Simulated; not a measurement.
**Single-point calculation of ZnSe**

ZnSe (2 atoms in the cell), computed with DFT PBE, scalar-relativistic, plane waves, PAW, no spin polarisation.

The structure derives from a Materials Project entry. Figures and captions count atoms from 1; the log counts them from 0 in places.

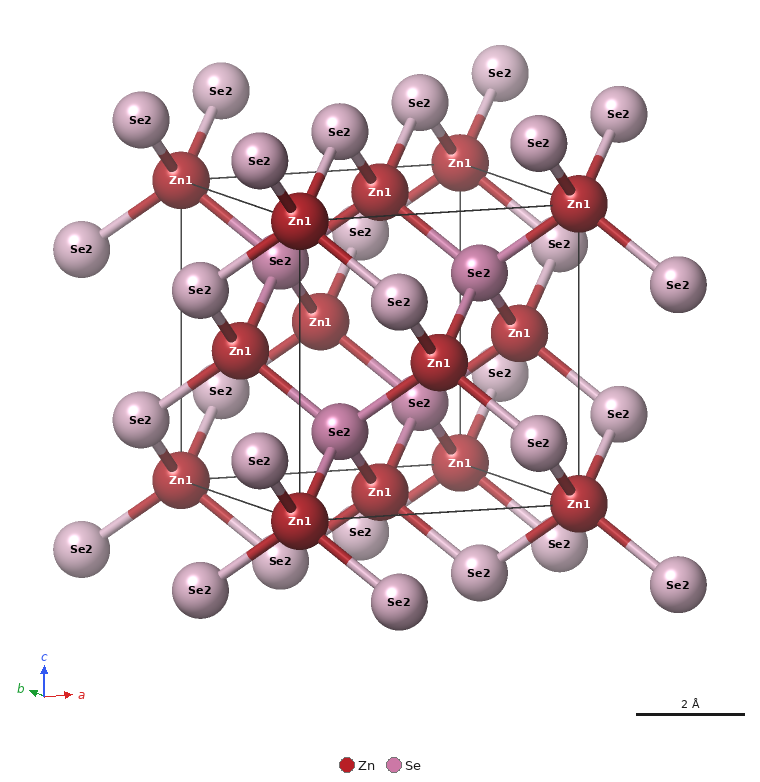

*The input geometry (ball-and-stick view of the cell 4 times as large as that of the calculation, set on its symmetry axes, seen slightly off an axis; neighbours outside the cell are drawn fainter; atoms are numbered from 1 in the order of the input).*

The input
```yaml
crystal:
  lattice:
    - [0.0, 2.8324425407, 2.8324425407]
    - [2.8324425407, 0.0, 2.8324425407]
    - [2.8324425407, 2.8324425407, 0.0]
  atoms:
    - { symbol: Zn, position: [0.0, 0.0, 0.0] }
    - { symbol: Se, position: [0.75, 0.75, 0.75] }
basis:
  ecutwfc: 420
kpoints:
  mp_grid: { grid: [6, 6, 6] }
hamiltonian:
  xc: pbe
scf:
  occupations: { method: gaussian, width: 0.1 }
output:
  forces: true
  stress: true
  eigenvalues: true
```

Machine: 8 threads of Arm Neoverse V1, 24 GiB of memory available, shared host.

Run as:
```bash
dft run input.yaml --threads 8 --pin off --max-ram 16384MiB --backend cpu --events-out ev --progress --plain --runs-dir out
```

What the program printed
```
Engine: dft, aarch64-unknown-linux-gnu
Pseudopotentials: kind: paw
Pseudopotential: Zn, paw, valence charge 12, recommended cutoff 420 eV (normal), Zn.paw
Pseudopotential: Se, paw, valence charge 16, recommended cutoff 420 eV (normal), Se.paw
Functional definition: PBE
  parameter kappa = 0.804
  parameter beta = 0.06672455060314922
  exchange = pbe_x(kappa = kappa, mu = beta*pi^2/3)
  correlation = pbe_c(beta = beta)
Crystal: 2 atoms, lattice volume = 45.448 Å³
Basis set: ecut = 420 eV, 893 PW (Γ), exchange–correlation on 54×54×54 points (8 copies of the dense FFT grid, shifted against one another)
Bands: 18, of which v1, the nominal top of the filled ones, is band 14 counted from 1 (13 counted from 0)
Symmetry: 24 space group operations
Space group: F-43m (ITA 216), of the structure as read, at distance tolerance 3.6e-5 Å
k-points: 16 of 216 (time reversal used)
Non-local potential: Zn, projectors of the file, l = 0: 2, l = 1: 2, l = 2: 3, l = 3: 1
Non-local potential: Se, projectors of the file, l = 0: 2, l = 1: 2, l = 2: 3, l = 3: 1
PAW form: soft (Blöchl's): semilocal exchange-correlation on the pseudo side does not see the compensation charge
PAW one-centre angular grid: Zn, 590 points (default); XC on 64 Gauss nodes
PAW one-centre angular grid: Se, 590 points (default); XC on 64 Gauss nodes
Initial density: superposition of atomic densities (neutral atoms: chi_scale 0, normalization atom), corrected by the library's trained network
Initial wavefunctions: pseudopotential atomic-orbital guess
Functional: x = pbe(κ = 0.804, μ = 0.2195149727645171), c = pbe(β = 0.06672455060314922)
SCF iter   1: F=—  HF=-8789.520254 eV  |F-HF|=—  |Δ(HF+E_count)|=         —  Δρ=6.52e-4  dr2=2.63e-4  ethr=1.77e-3  ⟨swp⟩=5.2  Hψ=1439  notcnv=0
preconditioner: auto → none  [insulator: Δε(μ)=1.287 eV  Ē_g=11.925 eV  σ=0.100 eV  W_gap=1.00  n_scr=14 (ndim 8)  ℏωp=23.4 eV  f_vac=0.121  D(μ)=0.00/eV (n_scr^D=0)  ε∞_Penn≈4.8]
SCF iter   2: F=—  HF=-8789.520167 eV  |F-HF|=—  |Δ(HF+E_count)|=   8.67e-5  Δρ=3.20e-4  dr2=2.53e-5  ethr=9.40e-7  ⟨swp⟩=2.0  Hψ=640  notcnv=0
SCF iter   3: F=—  HF=-8789.520182 eV  |F-HF|=—  |Δ(HF+E_count)|=   1.53e-5  Δρ=1.44e-4  dr2=4.42e-6  ethr=9.04e-8  ⟨swp⟩=2.2  Hψ=481  notcnv=0
SCF iter   4: F=—  HF=-8789.520185 eV  |F-HF|=—  |Δ(HF+E_count)|=   2.24e-6  Δρ=6.66e-5  dr2=7.14e-7  ethr=1.58e-8  ⟨swp⟩=2.0  Hψ=416  notcnv=0
SCF iter   5: F=—  HF=-8789.520187 eV  |F-HF|=—  |Δ(HF+E_count)|=   2.78e-6  Δρ=1.97e-5  dr2=1.86e-7  ethr=2.55e-9  ⟨swp⟩=2.0  Hψ=512  notcnv=0
SCF iter   6: F=-8789.520188 eV  HF=-8789.520188 eV  |F-HF|=9.33e-9  |Δ(HF+E_count)|=   1.83e-7  Δρ=3.78e-6  dr2=4.49e-9  ethr=3.57e-10  ⟨swp⟩=5.7  Hψ=1345  notcnv=0
SCF 1 converged in 6 iterations: F = -8789.520188 eV  dr2 = 4.49e-9
  greatest PAW one-centre occupation: 1.000 electrons in one spin orbital (limit 2), on the Se atom at site 1 (counted from 0), in its partial waves of l = 2
```

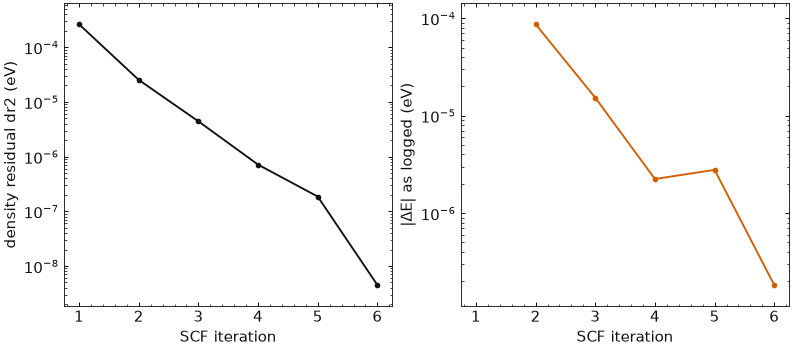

*Convergence of the self-consistent field: density residual dr2 and size of the energy change against the SCF iteration.*

The residual falls at every step.

```
SCF converged after 6 iterations
Free energy (F): -8789.520188 eV
Harris-Foulkes:  -8789.520188 eV  (|F-HF|=9.33e-9)
Internal energy: -8789.520188 eV  (E = F + TS)
E sigma→0 (E₀):  -8789.520188 eV
Fermi energy:    7.452004 eV
--- Per-component energies (eV) ---
  E_band       = -380.897535
  E_kinetic    = 250.209467
  E_local      = -4388.882431  (includes V_loc(G=0)·N_el)
  E_nonlocal   = 18.349250
  E_hartree    = 2033.920580
  E_xc         = -241.540262
  E_vxc        = -150.342045  (∫ρ·V_xc dr)
  E_paw        = -3739.329030  (= ΣΔE_a)
  E_vpaw       = -178.071314  (= ΣTr[D̂ρ^β])
  E_aug_tail   = -0.000894  (compensation charges beyond the density's cutoff)
  E_ewald      = -2722.246868
  E_smearing   = -0.000000  (= −TS)
  E_closure    = 0.000000  (closes the sum)
  Σ components = -8789.520188   (vs F -8789.520188, Δ=0.00e0)
--- Forces (eV/Å), atoms counted from 1 ---
  atom   1  Zn    -0.00000000     0.00000000     0.00000000
  atom   2  Se     0.00000000    -0.00000000     0.00000000
  max |Σ_I F_I| component: 1.85e-16 eV/Å
--- Stress (GPa, compression-positive) ---
        2.221881      -0.000000      -0.000000
       -0.000000       2.221881       0.000000
       -0.000000       0.000000       2.221881
  P = ⅓ Tr σ = 2.2219 GPa (22.219 kbar)
--- Band table (eV; the first three rows and the last of 16) ---
  k-point 0: bands = ["-40.0477", "-40.0477", "-40.0477", "-40.0432", "-40.0432", "-6.4695", "0.2545", "0.2545", "0.2545", "0.6268", "0.6268", "6.8016", "6.8016", "6.8016", "8.0940", "12.6094", "12.6094", "12.6094"]
  k-point 1: bands = ["-40.0477", "-40.0476", "-40.0476", "-40.0432", "-40.0432", "-6.2946", "0.2707", "0.2812", "0.2812", "0.6250", "0.6250", "4.8952", "6.5484", "6.5484", "9.3557", "12.6776", "13.0123", "13.0123"]
  k-point 2: bands = ["-40.0476", "-40.0475", "-40.0475", "-40.0432", "-40.0432", "-5.9019", "0.3261", "0.3261", "0.4249", "0.6333", "0.6333", "2.7403", "6.1197", "6.1197", "9.4847", "13.2844", "13.2844", "14.3743"]
  k-point 15: bands = ["-40.0477", "-40.0474", "-40.0473", "-40.0433", "-40.0431", "-5.4049", "0.3523", "0.4723", "0.5452", "0.6410", "0.8982", "2.0909", "4.1719", "4.2427", "11.2702", "11.6130", "15.0740", "15.4107"]
```

Summary

```json
{"quantity": "outcome", "value": "converged"}
{"quantity": "space group (tolerance 0.01 Å)", "value": "F-43m (216)"}
{"quantity": "electrons treated", "value": "28"}
{"quantity": "free energy", "value": "−8789.5202 eV"}
{"quantity": "Fermi energy", "value": "7.452 eV"}
{"quantity": "gap on the k-point mesh", "value": "1.29 eV"}
{"quantity": "pressure", "value": "2.22 GPa"}
{"quantity": "largest force (length of the vector)", "value": "under 0.001 eV/Å"}
{"quantity": "wall time", "value": "0.92 s (CPU time 2.3 s)"}
{"quantity": "peak memory", "value": "0.35 GiB"}
```
